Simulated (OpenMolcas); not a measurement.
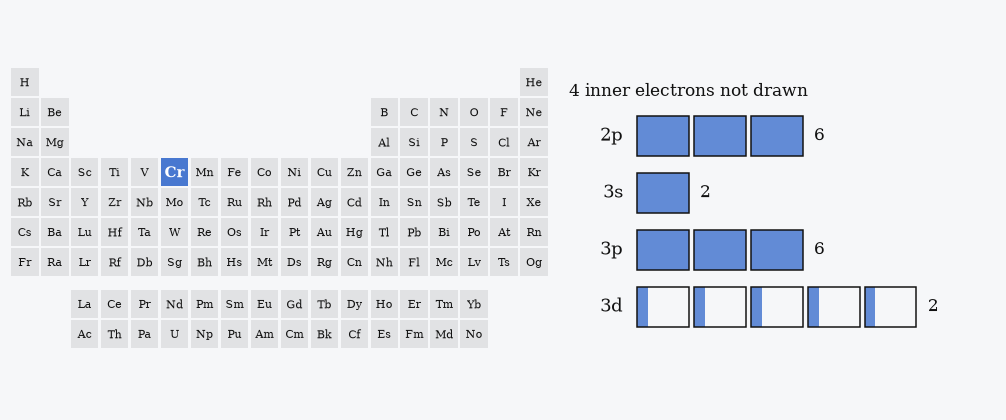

Left, the place of chromium in the periodic table; right, the outer shells of the leading configuration of the lowest level: a box for each of the 2l + 1 orbitals, shaded by the share of the shell that is filled, with the electron count at the right.

# Run report: Cr⁴⁺, multiconfigurational calculation

System: Cr⁴⁺, among 4 point charges of −2 e at 1.97 Å, tetrahedron (Td), whose field is part of the energies.
Method: state-averaged SS-CASPT2, IPEA shift 0.25, imaginary shift 0.1 hartree, closed shells 3s 3p correlated, active space 2 electrons in the shell 3d, basis ANO-RCC-VDZP, DKH2 scalar Hamiltonian, spin-orbit coupling by RASSI with atomic mean-field integrals (OpenMolcas).

Input file:
```
&GATEWAY
Coord
1

Cr 0.0 0.0 0.0
Basis=ANO-RCC-VDZP
Group=NoSym
NoMove
AngMom=0.0 0.0 0.0
AMFI
XField
4 Angstrom 0
1.137380 1.137380 1.137380 -2.000000
1.137380 -1.137380 -1.137380 -2.000000
-1.137380 1.137380 -1.137380 -2.000000
-1.137380 -1.137380 1.137380 -2.000000
&SEWARD
&RASSCF
FileOrb=start.orb
Symmetry=1
Spin=3
nActEl=2 0 0
Inactive=9
Ras2=5
CIRoot=10 10 1
SDav=10
CIMx=300
Iter=120 100
PrWF=0.3
OrbListing=Nothing
MaxOrb=0
>>> COPY $Project.JobIph JOB001
&RASSCF
FileOrb=start.orb
Symmetry=1
Spin=1
nActEl=2 0 0
Inactive=9
Ras2=5
CIRoot=15 15 1
SDav=15
CIMx=300
Iter=120 100
PrWF=0.3
OrbListing=Nothing
MaxOrb=0
>>> COPY $Project.JobIph JOB002
&RASSI
NrOfJobIphs=2 10 15
1 2 3 4 5 6 7 8 9 10
1 2 3 4 5 6 7 8 9 10 11 12 13 14 15
IphNames
JOB001
JOB002
EJob
SpinOrbit
DIPRint=1.0
SOCoupling=1000.0
Subsets=2
Property=9
'ANGMOM' 1 'ANGMOM' 2 'ANGMOM' 3 'MLTPL  1' 1 'MLTPL  1' 2 'MLTPL  1' 3
'AMFI' 1 'AMFI' 2 'AMFI' 3
SOProperty=3
'ANGMOM' 1 'ANGMOM' 2 'ANGMOM' 3
>>> COPY JOB001 $Project.JobIph
&CASPT2
Multistate=10 1 2 3 4 5 6 7 8 9 10
NoMult
Frozen=5
IPEA=0.25
Imaginary=0.1
MaxIter=60
WThr=0.0 0.3 0.05
PrWF=0.5
NoMix
>>> COPY JOB002 $Project.JobIph
&CASPT2
Multistate=15 1 2 3 4 5 6 7 8 9 10 11 12 13 14 15
NoMult
Frozen=5
IPEA=0.25
Imaginary=0.1
MaxIter=60
WThr=0.0 0.3 0.05
PrWF=0.5
NoMix
```

The file start.orb holds starting orbitals from an earlier step. A driver script formed the levels outside the program, from RASSI's spin-orbit matrix and the CASPT2 energies (for multi-state variants, the effective Hamiltonian), averaged over the components of each term or state. The log and the time are those of the CASPT2 step.

Run as:
```bash
OMP_NUM_THREADS=1 MOLCAS_MEM=1689 MOLCAS_PROJECT=a pymolcas a.inp > a.log  # once for each step of the input, in one work folder
```

Output (extracts):
```
--- CASPT2 ---
Orbital specifications:
      -----------------------

      Symmetry species                           1
                                                 a
      Frozen orbitals                            5
      Inactive orbitals                          4
      Active orbitals                            5
      Secondary orbitals                        20
      Deleted orbitals                           0
      Number of basis functions                 34
Type of calculation                        SS-CASPT2
      Fock operator                              state-specific
      IPEA shift                                 0.25
      Real shift                                 0.00
      Imaginary shift                            0.10
      The input orbitals will be transformed to quasi-canonical
Reference energy:       -1054.6040261156
      E2 (Non-variational):      -0.2266140182
      Shift correction:          -0.0000607618
      E2 (Variational):          -0.2266747800
      Total energy:           -1054.8307008956
      Residual norm:              0.0000000404
      Reference weight:           0.96544
      Contributions to the CASPT2 correlation energy
      Active & Virtual Only:         -0.0030988816
      One Inactive Excited:          -0.0763662201
      Two Inactive Excited:          -0.1471489165
Reference energy:       -1054.5975853896
      E2 (Non-variational):      -0.2286579878
      Shift correction:          -0.0000634087
      E2 (Variational):          -0.2287213965
      Total energy:           -1054.8263067861
      Residual norm:              0.0000002095
      Reference weight:           0.96469
      Contributions to the CASPT2 correlation energy
      Active & Virtual Only:         -0.0033133028
      One Inactive Excited:          -0.0774312716
      Two Inactive Excited:          -0.1479134135
::    CASPT2 Root  1     Total energy:  -1054.83070090
::    CASPT2 Root  2     Total energy:  -1054.82630679
::    CASPT2 Root  3     Total energy:  -1054.82652558
::    CASPT2 Root  4     Total energy:  -1054.82557410
::    CASPT2 Root  5     Total energy:  -1054.82142209
::    CASPT2 Root  6     Total energy:  -1054.82032701
::    CASPT2 Root  7     Total energy:  -1054.82064657
::    CASPT2 Root  8     Total energy:  -1054.75174515
::    CASPT2 Root  9     Total energy:  -1054.75190720
::    CASPT2 Root 10     Total energy:  -1054.75179613
--- CASPT2 ---
Orbital specifications:
      -----------------------

      Symmetry species                           1
                                                 a
      Frozen orbitals                            5
      Inactive orbitals                          4
      Active orbitals                            5
      Secondary orbitals                        20
      Deleted orbitals                           0
      Number of basis functions                 34
Type of calculation                        SS-CASPT2
      Fock operator                              state-specific
      IPEA shift                                 0.25
      Real shift                                 0.00
      Imaginary shift                            0.10
      The input orbitals will be transformed to quasi-canonical
Reference energy:       -1054.5270707318
      E2 (Non-variational):      -0.2417934745
      Shift correction:          -0.0000738084
      E2 (Variational):          -0.2418672829
      Total energy:           -1054.7689380147
      Residual norm:              0.0000001623
      Reference weight:           0.96137
      Contributions to the CASPT2 correlation energy
      Active & Virtual Only:         -0.0081107672
      One Inactive Excited:          -0.0776675556
      Two Inactive Excited:          -0.1560151517
Reference energy:       -1054.5270707318
      E2 (Non-variational):      -0.2418080862
      Shift correction:          -0.0000738210
      E2 (Variational):          -0.2418819072
      Total energy:           -1054.7689526390
      Residual norm:              0.0000001614
      Reference weight:           0.96136
      Contributions to the CASPT2 correlation energy
      Active & Virtual Only:         -0.0081107623
      One Inactive Excited:          -0.0776675205
      Two Inactive Excited:          -0.1560298034
::    CASPT2 Root  1     Total energy:  -1054.76893801
::    CASPT2 Root  2     Total energy:  -1054.76895264
::    CASPT2 Root  3     Total energy:  -1054.76467631
::    CASPT2 Root  4     Total energy:  -1054.76461583
::    CASPT2 Root  5     Total energy:  -1054.76458680
::    CASPT2 Root  6     Total energy:  -1054.72579927
::    CASPT2 Root  7     Total energy:  -1054.72183059
::    CASPT2 Root  8     Total energy:  -1054.72395284
::    CASPT2 Root  9     Total energy:  -1054.72313166
::    CASPT2 Root 10     Total energy:  -1054.72093749
::    CASPT2 Root 11     Total energy:  -1054.72094978
::    CASPT2 Root 12     Total energy:  -1054.71895567
::    CASPT2 Root 13     Total energy:  -1054.71887303
::    CASPT2 Root 14     Total energy:  -1054.71865145
::    CASPT2 Root 15     Total energy:  -1054.58387381
```

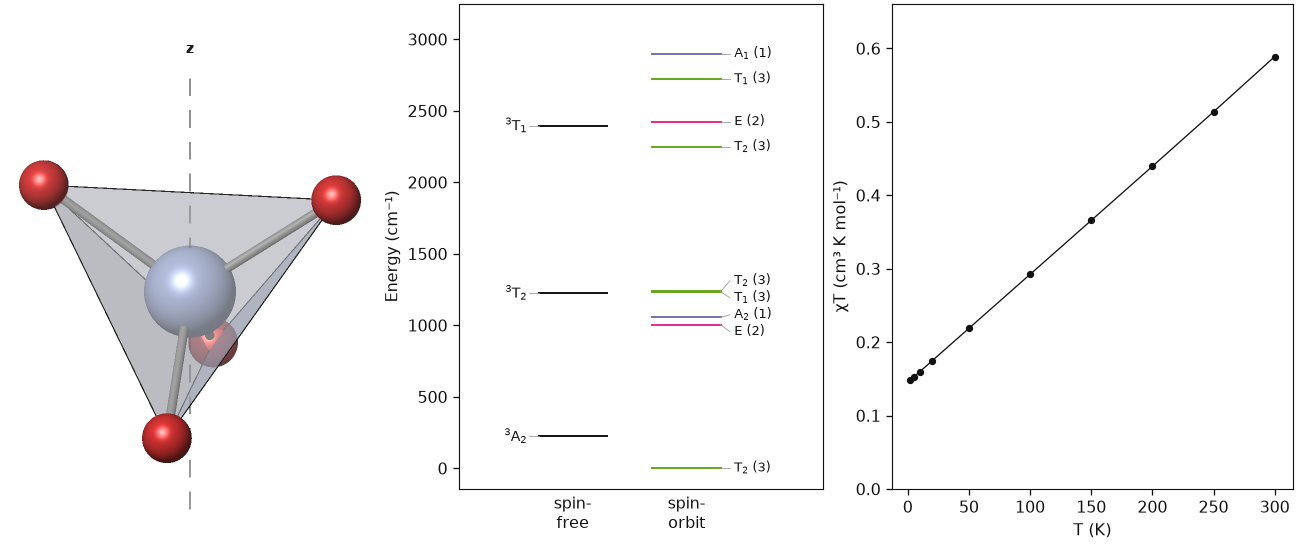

Cr⁴⁺ (3d²) among 4 point charges of −2 e at 1.97 Å, arranged as: tetrahedron (Td), with its levels and susceptibility. Labels give the representation in O, Td, D4 or D3 as the site allows (double group for half-integer spin) where it could be assigned and, in brackets, the degeneracy; spin-free states, where drawn, share the zero of the spin-orbit levels. Powder susceptibility by Van Vleck's formula. The ground level is T₂, 3-fold degenerate, 100 % from states of spin multiplicity 3. The next level lies at 1,000 cm⁻¹ (E). The lowest spin-free state is ³A₂, from the free-ion F term; of the same spin there follow at 1,000 cm⁻¹ (³T₂) and 2,170 cm⁻¹ (³T₁) above it. χT is 0.148 cm³ K mol⁻¹ at 2 K and 0.589 at 300 K, an effective moment of 2.17 μB.

Key numbers:

| quantity | value |
| --- | --- |
| outcome | converged; degenerate states are split by up to 466 cm⁻¹ |
| energy of the lowest spin-free term | −1054.83070 hartree |
| energy of the lowest spin-orbit level | −1054.83172 hartree |
| CASPT2 correlation energy | −0.2267 hartree |
| largest spread among components of a term | 465.8 cm⁻¹ |
| lowest reference weight | 0.955 |
| hardware | 1 thread of Arm Neoverse V1, 24 GiB of memory available, shared host |
| wall time | 2.3 s |

Notes:

The components of ¹T1, which symmetry makes degenerate, are split by 466 cm⁻¹ in CASPT2, and those of 3 more by over 50 cm⁻¹. This is an artefact; the levels of such states rest on averages and are uncertain by about as much. Caveats: point charges lack covalency, field too small at true ligand charges.
